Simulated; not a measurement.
# CaF2 (Fluorite): band gap by G0W0 on PBE, part 2 of 2

How far does one-shot GW move the PBE gap of CaF2 (Fluorite)?

PBE, then G0W0 on it, plane waves, PAW. Known limits of the many-body steps: finite bands, screening cutoff and k mesh; no spin-orbit coupling in G0W0.

So far. Step 2 (Bands along the symmetry lines): Over mesh and path the gap is 7.301 eV, from k = (0.500, 0.000, 0.500) to k = Γ. The least direct gap found is 7.555 eV, at k = Γ.

In doubt: masses and optical values from hybrid runs of this build are listed as unsure (in some of the runs), which bears on the screening that GW takes from such a start.

## (3) The quasiparticle correction

G0W0 replaces the xc potential by a self-energy built once from the orbitals of the start. Levels are corrected in the window of bands that the input names, at points of the mesh.

This step: G0W0 on PBE, plane waves, PAW.

input.yaml reads:

```yaml
crystal:
  lattice:
    - [0.0, 2.731, 2.731]
    - [2.731, 0.0, 2.731]
    - [2.731, 2.731, 0.0]
  atoms:
    - { symbol: Ca, position: [0.0, 0.0, 0.0] }
    - { symbol: F, position: [0.25, 0.25, 0.25] }
    - { symbol: F, position: [0.75, 0.75, 0.75] }
kpoints:
  mp_grid: { grid: [6, 6, 6] }
hamiltonian:
  xc: pbe
scf:
  occupations: { method: fixed }
gw:
  n_empty_bands: 261
  ecut_chi: 200.0
  qp_bands: [v2, c2]
  qp_kpoints: band_edges
  screening: { model: contour_deformation }
```

Launch:

```console
$ dft run input.yaml --threads 3 --pin off --max-ram 92160MiB --backend cuda --events-out ev --progress --plain --runs-dir out --devices 1 --max-vram 13GiB  # rebuilt from the run's record
```

Numbers of over 12 decimals in the logs are rounded to 6 here.

The log of the run:

```text
GPUs: using 1 of 1 available (devices: 1).
[...]
GPU FFT provider: cuFFT
GPU libraries: cuBLAS 13.8.2, cuFFT 12.4.0, cuSOLVER 12.3.4
Crystal: 3 atoms, lattice volume = 40.738 Å³
Basis set: ecut = 420 eV, 821 PW (Γ)
Bands: 16, of which v1, the nominal top of the filled ones, is band 12 counted from 1 (11 counted from 0)
Symmetry: 48 space group operations
[...]
k-points: 16 of 216
[...]
GPU buffer pool allocated for 19683 grid points (all kernels)
[...]
SCF iter   1: F=—  HF=-3439.803417 eV  |F-HF|=—  |Δ(HF+E_count)|=         —  Δρ=6.22e-4  dr2=6.34e-5  ethr=1.77e-3  ⟨swp⟩=4.1  Hψ=1297  notcnv=0  defer=16
[...]
SCF iter   7: F=-3439.803808 eV  HF=-3439.803808 eV  |F-HF|=4.22e-9  |Δ(HF+E_count)|=   7.19e-8  Δρ=3.60e-6  dr2=4.80e-9  ethr=4.17e-10  ⟨swp⟩=5.6  Hψ=1138  notcnv=0
SCF 1 converged in 7 iterations: F = -3439.803808 eV  dr2 = 4.80e-9
[...]
NSCF: frozen V_eff on 16 k-points, pencils in batches of 32, up to order 64
the band table was solved once the SCF had ended and its energy, with any forces and stress, was formed, with the checks that follow a solve (1364 applications of the Hamiltonian). They found nothing against the state; the energy, forces and stress were not computed again (output.eigenvalues in the input reference)
[...]
NSCF: frozen V_eff on 16 k-points
G₀W₀ screening: q 1/16
[... further progress lines ...]
[...]
SCF converged after 7 iterations
Free energy (F): -3439.803808 eV
[...]
Internal energy: -3439.803808 eV  (E = F + TS)
E sigma→0 (E₀):  -3439.803808 eV
Fermi energy:    3.326241 eV
[...]
--- Band table (eV; the first three rows and the last of 16) ---
  k-point 0: bands = [... 8 lower, 1.2227, 3.0716, 3.0716, 3.0716, 10.6274, 12.4977, 12.4977, 14.5524]
  k-point 1: bands = [... 8 lower, 1.4385, 2.7732, 2.9485, 2.9485, 11.3001, 12.5530, 12.5530, 14.3153]
  k-point 2: bands = [... 8 lower, 1.8552, 2.2841, 2.6729, 2.6729, 12.5040, 12.6606, 12.6606, 14.1258]
  k-point 15: bands = [... 8 lower, 1.9750, 2.6158, 3.0223, 3.2647, 11.6804, 13.0270, 13.1748, 13.6007]
--- G₀W₀: contour deformation, 6 samples at zero and on the imaginary axis and 2 off it, 216 q-points, 261 empty bands' worth ---
  eigenvalues of the whole cell's RPA ε∞ on this k-mesh (on a slab, of 1 + 4πα/V) = 2.1888, 2.1888, 2.1888; static W/v taken at q = 0 is 0.456868
  bands read: the sum over 273 bands ends inside a degenerate multiplet in 2 slots, whose members it reads at an even weight; the widest, k=0: bands 272 to 274 (counted from 1) at 2/3 each
  gw.qp_kpoints: band_edges: 16 of 16 stored k-points solved, in 2 passes; an edge of the gap read off the rows below is read off those points alone
    ik  band        ε_KS         Σx   Σc(E_QP)       V_xc       Z   E_QP_lin       E_QP  E_QP is
     0    11      3.0716   -31.6496     5.4169   -23.9150  0.7905     0.6964     0.7539  root
     0    12      3.0716   -31.6496     5.4169   -23.9150  0.7905     0.6964     0.7539  root
     0    13     10.6274    -5.9944    -3.3401   -10.2757  0.8833    11.5728    11.5686  root
     0    14     12.4977    -7.9427    -4.7651   -15.6105  0.8530    15.4726    15.4004  root
     1    11      2.9485   -31.4241     5.4047   -23.6868  0.7903     0.5568     0.6159  root
     1    12      2.9485   -31.4241     5.4047   -23.6868  0.7903     0.5568     0.6159  root
     1    13     11.3001    -6.6369    -3.3079   -10.9641  0.8786    12.3246    12.3195  root
     1    14     12.5530    -8.1272    -4.7469   -15.7743  0.8518    15.5259    15.4532  root
     2    11      2.6729   -31.0755     5.4107   -23.2941  0.7894     0.2389     0.3022  root
     2    12      2.6729   -31.0755     5.4107   -23.2941  0.7894     0.2389     0.3022  root
     2    13     12.5040    -7.3806    -3.6694   -12.6423  0.8689    14.1115    14.0963  root
     2    14     12.6606    -8.3576    -4.7444   -16.0107  0.8498    15.6439    15.5693  root
     3    11      2.4912   -31.0187     5.4498   -23.1669  0.7882     0.0223     0.0892  root
     3    12      2.4912   -31.0187     5.4498   -23.1669  0.7882     0.0223     0.0892  root
     3    13     12.7124    -8.3964    -4.7614   -16.0776  0.8491    15.7084    15.6322  root
     3    14     12.7124    -8.3964    -4.7614   -16.0776  0.8491    15.7084    15.6322  root
     4    11      3.0825   -31.7016     5.4205   -23.9702  0.7904     0.7144     0.7716  root
     4    12      3.0825   -31.7016     5.4205   -23.9702  0.7904     0.7144     0.7716  root
     4    13     11.5143    -6.9108    -3.2948   -11.2665  0.8764    12.5808    12.5751  root
     4    14     12.4304    -8.0054    -4.6241   -15.3964  0.8541    15.2607    15.1974  root
     5    11      2.9301   -31.4057     5.4036   -23.6725  0.7901     0.5413     0.6005  root
     5    12      2.9566   -31.5045     5.4158   -23.7640  0.7900     0.5731     0.6320  root
     5    13     12.0614    -8.0843    -3.9189   -14.1092  0.8598    14.1982    14.1673  root
     5    14     12.8655    -8.2786    -4.8950   -16.1838  0.8483    15.9593    15.8757  root
     6    11      2.6335   -31.0526     5.4198   -23.2667  0.7888     0.2038     0.2674  root
     6    12      2.7689   -31.2492     5.4143   -23.4827  0.7894     0.3549     0.4167  root
     6    13     12.1759    -8.0057    -4.1887   -14.5838  0.8567    14.6083    14.5653  root
     6    14     12.8702    -8.4446    -4.8498   -16.2788  0.8475    15.9369    15.8546  root
     7    11      2.3474   -30.5519     5.4011   -22.7385  0.7886    -0.1332    -0.0649  root
     7    12      2.9924   -31.5462     5.4133   -23.8168  0.7900     0.6181     0.6763  root
     7    13     12.2237    -7.6339    -4.1606   -14.0881  0.8595    14.5558    14.5172  root
     7    14     12.7219    -8.5438    -4.7356   -16.1920  0.8485    15.7102    15.6345  root
     8    11      2.6171   -30.8401     5.3799   -23.0837  0.7898     0.1766     0.2406  root
     8    12      3.0989   -31.7400     5.4213   -24.0136  0.7903     0.7369     0.7938  root
     8    13     12.0121    -7.1798    -3.5135   -12.1088  0.8709    13.4390    13.4275  root
     8    14     12.5670    -8.4157    -4.6800   -15.9654  0.8506    15.5077    15.4366  root
     9    11      3.0367   -31.5930     5.4090   -23.8813  0.7901     0.6769     0.7340  root
     9    12      3.0367   -31.5930     5.4090   -23.8813  0.7901     0.6769     0.7340  root
     9    13     11.7474    -8.2522    -3.9436   -14.4150  0.8583    14.0011    13.9665  root
     9    14     13.1554    -8.4143    -5.0632   -16.6111  0.8449    16.3858    16.2890  root
[...]
13    11      2.7186   -31.0428     5.3994   -23.2960  0.7894     0.3094     0.3711  root
    13    12      3.0799   -31.6481     5.4090   -23.9428  0.7902     0.7271     0.7836  root
    13    13     11.9195    -8.0496    -4.0123   -14.3053  0.8585    14.1990    14.1630  root
    13    14     12.9481    -8.3418    -4.8801   -16.2098  0.8477    16.0188    15.9359  root
    14    11      2.9901   -31.4791     5.3962   -23.7787  0.7900     0.6283     0.6860  root
    14    12      3.0424   -31.5583     5.4204   -23.8277  0.7901     0.6746     0.7321  root
    14    13     11.8884    -8.0527    -4.0108   -14.3147  0.8583    14.1760    14.1396  root
    14    14     12.9756    -8.5010    -4.8986   -16.4176  0.8464    16.0794    15.9936  root
    15    11      3.0223   -31.4522     5.3853   -23.7771  0.7900     0.6759     0.7325  root
    15    12      3.2647   -31.9754     5.4430   -24.2495  0.7904     0.9269     0.9817  root
    15    13     11.6804    -8.1849    -3.9154   -14.2938  0.8586    13.9075    13.8739  root
    15    14     13.0270    -9.2803    -4.7361   -17.0070  0.8522    16.0908    16.0176  root
```

The job ended after 12 s (1 × NVIDIA H100 80GB HBM3 (shared by 6 runs) with 3 threads of AMD EPYC 7R13 (Zen 3), shared host; peak memory 1.3 GiB; 14 s of CPU time).

Numbers from this step:

```yaml
bands_summed: 273
rpa_eps_infinity_on_this_mesh_eigenvalues: 2.189, 2.189, 2.189
plane_waves_in_the_screening_matrix: 259
q_points_in_the_mesh: 216
g0w0_gap_over_the_corrected_points: 10.52 eV
k_of_the_valence_top: 0, -0.5, -0.5
k_of_the_conduction_bottom: 0, 0, 0
starting_gap_on_the_mesh: 7.301 eV
z_at_the_valence_top: 0.7905
z_at_the_conduction_bottom: 0.8833
least_direct_g0w0_gap_over_the_corrected_points: 10.81 eV
```

Over all 16 irreducible mesh points the G0W0 gap is 10.516 eV, from k = (0.000, -0.500, -0.500) to k = Γ. The PBE gap of this run on the mesh is 7.301 eV. The two states that bound the G0W0 gap lie that far apart at the start, so the correction of the gap is 10.516 − 7.301 = +3.215 eV. The start of this run differs from the step before in mesh (8×8×8 and 6×6×6).

Labels follow the order of the start: v1 is the top filled band, c1 the lowest empty one; levels that stay degenerate share a row, the window can cut a multiplet, doubted levels are not marked in this list, bands outside the window were not corrected, and the list may be a part of the corrected levels. The levels before and after the correction (eV, zero at the valence-band top of each column):

|  | conduction bottom | valence top |
| --- | --- | --- |
| Kohn-Sham | 7.30 | 0.00 |
| G0W0 | 10.52 | 0.00 |

```csv
,level,occupation,energy (eV)
Kohn-Sham,Γ v2-v1,2,-0.255
Kohn-Sham,Γ c1,0,7.301
Kohn-Sham,Γ c2,0,9.171
Kohn-Sham,(0 -0.5 -0.5) v2,2,-0.361
Kohn-Sham,(0 -0.5 -0.5) v1,2,0.000
Kohn-Sham,(0 -0.5 -0.5) c1,0,8.127
Kohn-Sham,(0 -0.5 -0.5) c2,0,9.523
G0W0,Γ v2-v1,2,-0.298
G0W0,Γ c1,0,10.516
G0W0,Γ c2,0,14.348
G0W0,(0 -0.5 -0.5) v2,2,-0.384
G0W0,(0 -0.5 -0.5) v1,2,0.000
G0W0,(0 -0.5 -0.5) c1,0,12.534
G0W0,(0 -0.5 -0.5) c2,0,14.784
```

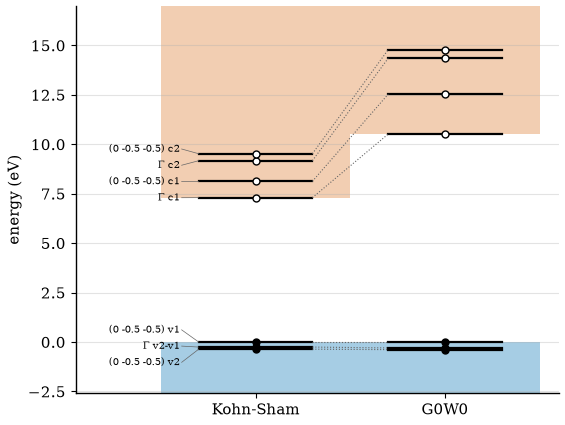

Levels before and after the correction. Shaded: valence and conduction bands. Filled marks are occupied levels, open marks empty ones.

The parts of the quasiparticle energy for the two states that bound the G0W0 gap, in eV on the run's own scale (QP = start + Σx + Σc − Vxc, with Σc at the quasiparticle energy):

```
             edge                        k  band   start       Σx      Σc      Vxc      Z      QP
      valence top  (0.000, -0.500, -0.500)    12   3.326  −32.076   5.444  −24.358  0.790   1.052
conduction bottom                        Γ    13  10.627   −5.994  −3.340  −10.276  0.883  11.569
```

## (4) The runs together

Each gap is the least one over the points named; times are wall times on shared hosts, not benchmarks. A G0W0 time includes the run's own self-consistent start. Rows marked * are further runs, not shown as steps, whose inputs differ from the G0W0 step on the same start in the columns given; solver thresholds can differ too. Symmetry makes (0.500, 0.000, 0.500) and (0.000, -0.500, -0.500) one point.

| level | mesh | files, cutoff | bands summed, screening | points | gap (eV) | valence top | conduction bottom | least direct gap (eV) | time |
| --- | --- | --- | --- | --- | --- | --- | --- | --- | --- |
| PBE | 8×8×8 | soft_2 PAW, 420 eV | - | mesh and path | 7.301 | (0.500, 0.000, 0.500) | Γ | 7.555 | 4.5 s |
| G0W0@PBE* | 6×6×6 | soft_2 PAW, 420 eV | 54, 60 eV | all 16 irreducible mesh points | 10.435 | (0.000, -0.500, -0.500) | Γ | 10.734 | 8.6 s |
| G0W0@PBE* | 6×6×6 | soft_2 PAW, 420 eV | 133, 120 eV | all 16 irreducible mesh points | 10.338 | (0.000, -0.500, -0.500) | Γ | 10.642 | 13 s |
| G0W0@PBE | 6×6×6 | soft_2 PAW, 420 eV | 273, 200 eV | all 16 irreducible mesh points | 10.516 | (0.000, -0.500, -0.500) | Γ | 10.815 | 12 s |
| G0W0@PBE* | 4×4×4 | soft_2 PAW, 420 eV | 133, 120 eV | all 8 irreducible mesh points | 10.345 | (0.000, -0.500, -0.500) | Γ | 10.650 | 6.7 s |
| G0W0@PBE* | 6×6×6 | soft_2 PAW, 420 eV | 133, 120 eV, plasmon pole | all 16 irreducible mesh points | 10.350 | (0.000, -0.500, -0.500) | Γ | 10.662 | 16 s |

## (5) Results

```yaml
pbe_gap_over_mesh_and_path: 7.301 eV, from k = (0.500, 0.000, 0.500) to k = Γ
g0w0_pbe_gap_over_all_16_irreducible_mesh_points: 10.516 eV, from k = (0.000, -0.500, -0.500) to k = Γ
gw_settings: 6×6×6 mesh, 261 empty bands, screening to 200 eV
known_limits: finite bands, screening cutoff and k mesh; no spin-orbit coupling in G0W0
```

What this shows: Over all 16 irreducible mesh points the G0W0 gap is 10.516 eV, from k = (0.000, -0.500, -0.500) to k = Γ. The PBE gap of this run on the mesh is 7.301 eV. The two states that bound the G0W0 gap lie that far apart at the start, so the correction of the gap is 10.516 − 7.301 = +3.215 eV. The valence state moves by 1.052 − 3.326 = −2.274 eV and the conduction state by 11.569 − 10.627 = +0.942 eV, on the run's own scale; with 54 bands the edge states move by −2.095 and +1.039 eV, so the split between the edges depends on the bands and cutoff. Both edges that PBE shows over mesh and path lie at k points where levels were corrected. Levels at other points were not corrected, so a lower G0W0 gap elsewhere in the zone is not ruled out. From 54 bands and 60 eV to 273 bands and 200 eV the gap moves by 10.516 − 10.435 = +0.081 eV (rung by rung 10.435, 10.338, 10.516 eV); bands and screening cutoff rise together, so their parts are not told apart. The gap turns back along the series (10.435, 10.338, 10.516 eV), so no line is drawn and the limit is not known. With the 4×4×4 mesh in place of the 6×6×6 mesh and all else as in the G0W0@PBE row with 133 bands, the gap differs by 10.345 − 10.338 = +0.007 eV, and that of the start by 7.301 − 7.301 = +0.000 eV. With the plasmon pole model in place of the contour deformation model and all else as in the G0W0@PBE row with 133 bands, the gap differs by 10.350 − 10.338 = +0.012 eV. G0W0 on other starts in this series, not shown as steps and not all at these settings: 11.302 eV on HSE06 (6×6×6, soft_2 PAW, 133 bands, 120 eV) and 10.364 eV on LDA (6×6×6, soft_2 PAW, 133 bands, 120 eV). The G0W0 runs are scalar-relativistic. G0W0@PBE runs of this series with other atomic data on the same mesh, not shown as steps, give 10.334 eV (hard PAW, 1050 eV, 133 bands, screening to 120 eV; the table's row with the same empty bands and screening cutoff has 10.338 eV); where bands and cutoffs differ too, the part of the files is not isolated.

[Paths, hosts, dates, memory and timing lines, banners, echoed tables and standing remarks are left out of the program output.]

[Logs are printed without paths, hosts, clocks, repeated set-up lines and the standing remarks that a program may print on its own settings, such as how far it seeks lower states.]

[Runs of the session that timed out or met a known fault of the program may be left out.]

[Cells called generated may have been cut or substituted from an entry of the Crystallography Open Database or the Materials Project.]

[Hosts, paths, dates, database ids (printed as entryN), source tags and the programs' standing remarks are cut or masked in the printed files.]

[Where an RPA ε∞ is given, it is that of the G0W0 mesh and is not shown converged in it. Names of k-points follow the symmetry that the program found, which can be lower than the space group named. Band edges on a path are those of the sampled points; other points can move an edge, and change direct to indirect where valleys lie close.]

[Hybrid gaps are those of their k-mesh and are not shown converged in it.]
